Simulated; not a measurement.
Single-point calculation, with input and output: CdF₂

CdF₂ (3 atoms in the cell), computed with independent-particle optics of PBE bands, plane waves, PAW, no spin polarisation.

The structure derives from an entry of the Crystallography Open Database. The geometry comes from this level: r2scan-rvv10. It belongs to a series of runs on one base structure; here: scissors to the HSE06 direct gap. Figures and captions count atoms from 1; the log counts them from 0 in places.

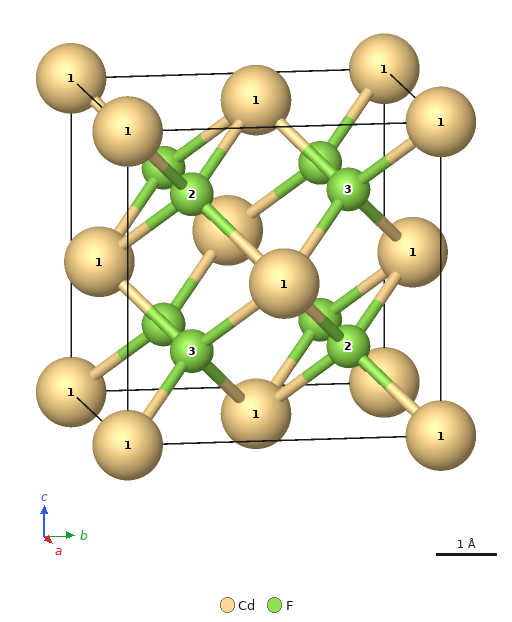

*The structure as given in the input (ball-and-stick view of the cell 4 times as large as that of the calculation, set on its symmetry axes, seen slightly off an axis; atoms are numbered from 1 in the order of the input). An atom can appear more than once, as a periodic image.*

Near neighbours in the periodic cell (some may lie outside the picture): Cd has 8 F at 2.32 Å; F has 4 Cd at 2.32 Å.

**Input file**
```yaml
crystal:
  lattice:
    - [0.0, 2.682580999, 2.682580999]
    - [2.682580999, 0.0, 2.682580999]
    - [2.682580999, 2.682580999, 0.0]
  atoms:
    - { symbol: Cd, position: [0.0, 0.0, 0.0] }
    - { symbol: F, position: [0.25, 0.25, 0.25] }
    - { symbol: F, position: [0.75, 0.75, 0.75] }
kpoints:
  mp_grid: { grid: [6, 6, 6] }
hamiltonian:
  xc: pbe
scf:
  occupations: { method: fixed }
output:
  optics:
    e_range: [0, 16]
    de: 0.05
    sigma: 0.1
    bands: { spectra_wanted_up_to: 16 }
    scissors: 2.198
```

Hardware: 4 threads of Arm Neoverse V1, 24 GiB of memory available, shared host.

Launched with:
```bash
dft run input.yaml --threads 4 --pin off --max-ram 3686MiB --backend cpu --events-out ev --progress --plain --runs-dir out
```

**Log**
```
Engine: dft, aarch64-unknown-linux-gnu
Pseudopotentials: kind: paw
Pseudopotential: Cd, paw, valence charge 20, recommended cutoff 420 eV (normal), Cd.paw
Pseudopotential: F, paw, valence charge 7, recommended cutoff 420 eV (normal), F.paw
Functional definition: PBE
  parameter kappa = 0.804
  parameter beta = 0.06672455060314922
  exchange = pbe_x(kappa = kappa, mu = beta*pi^2/3)
  correlation = pbe_c(beta = beta)
Crystal: 3 atoms, lattice volume = 38.609 Å³
Basis set: ecut = 420 eV, 749 PW (Γ)
Bands: 21, of which v1, the nominal top of the filled ones, is band 17 counted from 1 (16 counted from 0)
Symmetry: 48 space group operations
Space group: Fm-3m (ITA 225), of the structure as read, at distance tolerance 3.4e-5 Å
k-points: 16 of 216
Non-local potential: Cd, projectors of the file, l = 0: 3, l = 1: 2, l = 2: 2, l = 3: 1
Non-local potential: F, projectors of the file, l = 0: 2, l = 1: 2, l = 2: 1
PAW form: soft (Blöchl's): semilocal exchange-correlation on the pseudo side does not see the compensation charge
PAW one-centre angular grid: Cd, 590 points (default); XC on 64 Gauss nodes
PAW one-centre angular grid: F, 110 points (default); XC on 64 Gauss nodes
Initial density: superposition of atomic densities (neutral atoms: chi_scale 0, normalization atom), corrected by the library's trained network
Initial wavefunctions: pseudopotential atomic-orbital guess
Functional: x = pbe(κ = 0.804, μ = 0.2195149727645171), c = pbe(β = 0.06672455060314922)
SCF iter   1: F=—  HF=-9872.115184 eV  |F-HF|=—  |Δ(HF+E_count)|=         —  Δρ=5.93e-4  dr2=2.38e-5  ethr=1.77e-3  ⟨swp⟩=4.2  Hψ=1206  notcnv=0  defer=25
preconditioner: auto → none  [insulator: Δε(μ)=3.167 eV  Ē_g=16.688 eV  n_scr=14 (ndim 8)  ℏωp=30.5 eV  f_vac=0.125  ε∞_Penn≈4.3]
SCF iter   2: F=—  HF=-9872.116035 eV  |F-HF|=—  |Δ(HF+E_count)|=   8.51e-4  Δρ=3.04e-4  dr2=1.51e-5  ethr=7.00e-8  ⟨swp⟩=3.0  Hψ=900  notcnv=0  defer=30
SCF iter   3: F=—  HF=-9872.116099 eV  |F-HF|=—  |Δ(HF+E_count)|=   6.42e-5  Δρ=1.75e-4  dr2=1.74e-6  ethr=4.44e-8  ⟨swp⟩=2.0  Hψ=538  notcnv=0  defer=11
SCF iter   4: F=—  HF=-9872.116128 eV  |F-HF|=—  |Δ(HF+E_count)|=   2.85e-5  Δρ=6.89e-5  dr2=3.65e-7  ethr=5.13e-9  ⟨swp⟩=2.0  Hψ=552  notcnv=0  defer=6
SCF iter   5: F=—  HF=-9872.116133 eV  |F-HF|=—  |Δ(HF+E_count)|=   5.09e-6  Δρ=2.09e-5  dr2=9.10e-8  ethr=1.07e-9  ⟨swp⟩=2.0  Hψ=544  notcnv=0  defer=8
SCF iter   6: F=—  HF=-9872.116133 eV  |F-HF|=—  |Δ(HF+E_count)|=   1.26e-7  Δρ=5.36e-6  dr2=6.18e-9  ethr=2.68e-10  ⟨swp⟩=2.0  Hψ=472  notcnv=0  defer=9
SCF iter   7: F=—  HF=-9872.116133 eV  |F-HF|=—  |Δ(HF+E_count)|=   6.37e-9  Δρ=3.76e-7  dr2=2.55e-11  ethr=1.82e-11  ⟨swp⟩=2.2  Hψ=522  notcnv=0  defer=9
SCF iter   8: F=-9872.116133 eV  HF=-9872.116133 eV  |F-HF|=1.82e-12  |Δ(HF+E_count)|=  3.64e-11  Δρ=2.99e-8  dr2=1.64e-13  ethr=1.00e-12  ⟨swp⟩=5.0  Hψ=973  notcnv=0
SCF 1 converged in 8 iterations: F = -9872.116133 eV  dr2 = 1.64e-13
  greatest PAW one-centre occupation: 1.000 electrons in one spin orbital (limit 2), on the Cd atom at site 0 (counted from 0), in its partial waves of l = 1
NSCF: frozen V_eff on 16 k-points
Optics k sum: 0 of 16 k-points
Optics k sum: 1 of 16 k-points
Optics k sum: 2 of 16 k-points
Optics k sum: 3 of 16 k-points
Optics k sum: 4 of 16 k-points
Optics k sum: 5 of 16 k-points
Optics k sum: 6 of 16 k-points
Optics k sum: 7 of 16 k-points
Optics k sum: 8 of 16 k-points
Optics k sum: 9 of 16 k-points
Optics k sum: 10 of 16 k-points
Optics k sum: 11 of 16 k-points
Optics k sum: 12 of 16 k-points
Optics k sum: 13 of 16 k-points
Optics k sum: 14 of 16 k-points
Optics k sum: 15 of 16 k-points
Optics k sum: 16 of 16 k-points
Optics k sum: 0 of 16 k-points
Optics k sum: 1 of 16 k-points
Optics k sum: 2 of 16 k-points
Optics k sum: 3 of 16 k-points
Optics k sum: 4 of 16 k-points
Optics k sum: 5 of 16 k-points
Optics k sum: 6 of 16 k-points
Optics k sum: 7 of 16 k-points
Optics k sum: 8 of 16 k-points
Optics k sum: 9 of 16 k-points
Optics k sum: 10 of 16 k-points
Optics k sum: 11 of 16 k-points
Optics k sum: 12 of 16 k-points
Optics k sum: 13 of 16 k-points
Optics k sum: 14 of 16 k-points
Optics k sum: 15 of 16 k-points
Optics k sum: 16 of 16 k-points
NSCF: frozen V_eff on 1 k-points
NSCF: frozen V_eff on 1 k-points
output.optics: what the bands over the 30 summed would add to eps1, eps2 and the energy-loss function is held between a lower and an upper bound (7 Lanczos steps). eps1, eps2 and their loss function (loss_summed_bands) are given on every row as the summed bands alone make them. Along an axis, on a row where the two bounds hold the loss function to about 1 % of the greater of itself and 0.5 % of |1/eps|, its cell (loss_completed) is given, with the completed eps1 and eps2 that it is formed of (a cell that is left empty reads nan in the table and null in the record). The two bounds hold it so along every axis on all 321 rows up to 16.000 eV. The run works to bound the rows up to 16.000 eV and no higher ones: a peak of the loss function over that energy may be left empty with no warning. To have the run work for it, set output.optics.bands.spectra_wanted_up_to to a higher energy. perfect_screening_sum, loss_f_sum_n_eff and, beside carriers, perfect_screening_limit are those of loss_summed_bands: over the bounded function the two sums would run over rows that are not all bounded, and lack what the bands left out lay past the top of the energy grid. Bounded is said of the bands left out alone, which are those that the basis at basis.ecutwfc holds: it says nothing of that cutoff, of the k-point mesh, of what the sum inside its cells errs by (eps2_relative_error), of the factors of all_electron_strengths, nor of how far the SCF is converged. The bands left out are taken at the k-points, and what their mean over the points' cells stands off that by is in neither bound: the run's estimate of it, which the test of a row counts in, is 0.09 % of |eps| at the most among the values given; where the mean stood off by over 0.5 % the points' spread read 0.1 to 3 times that
SCF converged after 8 iterations
Free energy (F): -9872.116133 eV
Harris-Foulkes:  -9872.116133 eV  (|F-HF|=1.82e-12)
Internal energy: -9872.116133 eV  (E = F + TS)
E sigma→0 (E₀):  -9872.116133 eV
Fermi energy:    6.619721 eV
--- Per-component energies (eV) ---
  E_band       = -474.301311
  E_kinetic    = 919.425690
  E_local      = -4209.788525  (includes V_loc(G=0)·N_el)
  E_nonlocal   = 184.290619
  E_hartree    = 1867.502562
  E_xc         = -335.509793
  E_vxc        = -425.102716  (∫ρ·V_xc dr)
  E_paw        = -4488.034791  (= ΣΔE_a)
  E_vpaw       = -678.135637  (= ΣTr[D̂ρ^β])
  E_aug_tail   = 0.004129  (compensation charges beyond the density's cutoff)
  E_ewald      = -3810.006025
  E_smearing   = -0.000000  (= −TS)
  E_closure    = -0.000000  (closes the sum)
  Σ components = -9872.116133   (vs F -9872.116133, Δ=0.00e0)
--- Band table (eV; the first three rows and the last of 16) ---
  k-point 0: bands = ["-91.7203", "-52.8293", "-52.8293", "-52.8293", "-14.2298", "-13.0951", "0.9901", "0.9901", "0.9901", "2.2524", "2.2524", "5.6295", "5.6295", "5.6295", "6.1586", "6.1586", "6.1586", "9.7864", "19.4013", "19.4013", "19.4013"]
  k-point 1: bands = ["-91.7203", "-52.8300", "-52.8294", "-52.8294", "-14.1404", "-13.1742", "1.0931", "1.0931", "1.2870", "2.2234", "2.2234", "4.9053", "5.4502", "5.4502", "5.9076", "6.1729", "6.1729", "10.7582", "18.2965", "19.8096", "19.8096"]
  k-point 2: bands = ["-91.7202", "-52.8313", "-52.8297", "-52.8297", "-13.9154", "-13.3741", "1.2772", "1.2772", "2.0106", "2.2447", "2.2447", "4.0407", "5.0139", "5.0139", "5.0202", "6.2242", "6.2242", "12.6550", "16.7916", "20.7258", "20.7258"]
  k-point 15: bands = ["-91.7202", "-52.8316", "-52.8308", "-52.8303", "-13.6804", "-13.5458", "1.4333", "1.9898", "2.0513", "2.1141", "2.2790", "3.1765", "3.9736", "4.3982", "5.7887", "6.0306", "6.6197", "14.8248", "17.4017", "18.2678", "19.5716"]
```

**File optics_head.txt**
```
# E[eV]	eps2_xx	eps2_yy	eps2_zz	eps2_xy	eps2_xz	eps2_yz	eps1_xx	eps1_yy	eps1_zz	eps1_xy	eps1_xz	eps1_yz	loss_summed_bands_xx	loss_summed_bands_yy	loss_summed_bands_zz	eps1_completed_xx	eps1_completed_yy	eps1_completed_zz	eps2_completed_xx	eps2_completed_yy	eps2_completed_zz	loss_completed_xx	loss_co
# format = dft-optics/6
# eps_inf(xx yy zz) = 2.639464 2.639464 2.639464
# eps_inf_bands = all
# eps_inf_summed_bands(xx yy zz) = 2.382661 2.382661 2.382661
# eps_inf_completed(xx yy zz) = 2.639464 2.639464 2.639464
# k_sum = mesh_cells
# eps2_relative_error = 0.0023
# eps_inf_relative_error = 0.0052
# f_sum_n_eff(xx yy zz) = 10.656744 10.656744 10.656744 of n_electrons = 34.000000
# f_sum_n_eff_momentum_only(xx yy zz) = 7.477917 7.477917 7.477917
# loss_f_sum_n_eff(xx yy zz) = 12.007959 12.007959 12.007959
# perfect_screening_sum(xx yy zz) = 0.580301 0.580301 0.580301
# perfect_screening_sum_on_rows(xx yy zz) = 0.580301 0.580301 0.580301
# the maxima of the summed bands' own loss function (the loss_summed_bands columns) are measured between the rows too: peak_sampling_summed_bands says what part of their heights the rows count for, and missed_extrema_summed_bands lists those of which they count for under four fifths, the half width
# peak_sampling_summed_bands_xx(least_part_sampled least_sampled_at_ev n_extrema n_missed) = 9.954373e-1 11.378123604374782 6 0
# peak_sampling_summed_bands_yy(least_part_sampled least_sampled_at_ev n_extrema n_missed) = 9.954373e-1 11.378123604374782 6 0
# peak_sampling_summed_bands_zz(least_part_sampled least_sampled_at_ev n_extrema n_missed) = 9.954373e-1 11.378123604374782 6 0
# peak_sampling_completed and missed_extrema_completed say the same of the loss function that is bounded in the bands left out (the loss_completed columns), of its maxima between two points that are bounded alone
# peak_sampling_completed_xx(least_part_sampled least_sampled_at_ev n_extrema n_missed) = 9.956843e-1 11.370266608040339 7 0
# peak_sampling_completed_yy(least_part_sampled least_sampled_at_ev n_extrema n_missed) = 9.956843e-1 11.370266608040339 7 0
# peak_sampling_completed_zz(least_part_sampled least_sampled_at_ev n_extrema n_missed) = 9.956843e-1 11.370266608040335 7 0
# n_bands = 30
# n_bands_set_by = photon_energy
# the loss_summed_bands columns' heights are not shown to be converged in n_bands (drawn for output.optics.bands)
# valid_up_to_ev = 26.280130
# least_direct_gap_ev = 3.627818e0 at k(fractional) = 0.000000 0.000000 0.000000, k_point = 0, channel = 0, bands = 16 17 (counted from 0)
# evaluated_top_ev = 132.050000
# all_electron_strengths = true
# band_completion = completed
# the eps1, eps2 and loss_summed_bands columns, and eps_inf_summed_bands or eps1_interband_at_0, are the summed bands' own on every row. eps_inf is eps_inf_completed where that is given along all three axes. loss_summed_bands is the loss function of that eps1 and eps2 (beside carriers the total's).
# response = whole
# tolerance = 0.01
# method = lanczos_chains
# lanczos_steps = 7
# chains_run = together
# ended_by = wanted_rows_settled
# boundable_up_to_ev = 26.280126
# wanted_up_to_ev = 16.000000
# the run works to bound the rows up to wanted_up_to_ev and no higher ones, so that a peak of the completed columns over that energy may read nan with no warning: a higher spectra_wanted_up_to under output.optics.bands (a deck at auto types it in the place of auto) has the run work for it too
# change_inside_cells = 0.0009 (estimated)
# the bands left out are taken at the k-points, and what their mean over the points' cells stands off that by is in neither bound: this much, as a part of |eps| at the most among the values given, which the test of a row counts in (under method = linear_solves it holds an estimate of how far a sum a
# bound_at_0(xx yy zz) = bounded bounded bounded
# rows_by_bound_xx(bounded bounds_too_wide limited_by_band_error limited_by_mesh_spread above_boundable_range not_finite) = 321 0 0 0 0 0
# rows_by_bound_yy(bounded bounds_too_wide limited_by_band_error limited_by_mesh_spread above_boundable_range not_finite) = 321 0 0 0 0 0
# rows_by_bound_zz(bounded bounds_too_wide limited_by_band_error limited_by_mesh_spread above_boundable_range not_finite) = 321 0 0 0 0 0
# bounded_ranges_ev_xx = 0.000000-16.000000
# bounded_ranges_ev_yy = 0.000000-16.000000
# bounded_ranges_ev_zz = 0.000000-16.000000
```

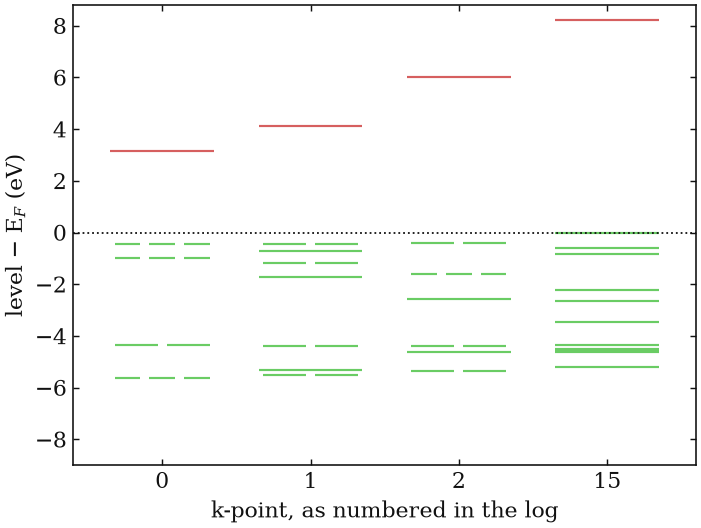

*Kohn–Sham levels near the Fermi level (dotted) at the few k-points that the log prints; levels within 0.02 eV of each other stand side by side.*

Among these points the highest filled and lowest empty levels are 3.17 eV apart, which is the gap on the mesh.

**Key numbers**

| quantity | value |
| --- | --- |
| outcome | converged |
| space group (tolerance 0.01 Å) | Fm-3m (225) |
| electrons treated | 34 |
| free energy | −9872.1161 eV |
| Fermi energy | 6.620 eV |
| gap on the k-point mesh | 3.17 eV |
| wall time | 3.5 s (CPU time 12 s) |
| peak memory | 0.53 GiB |
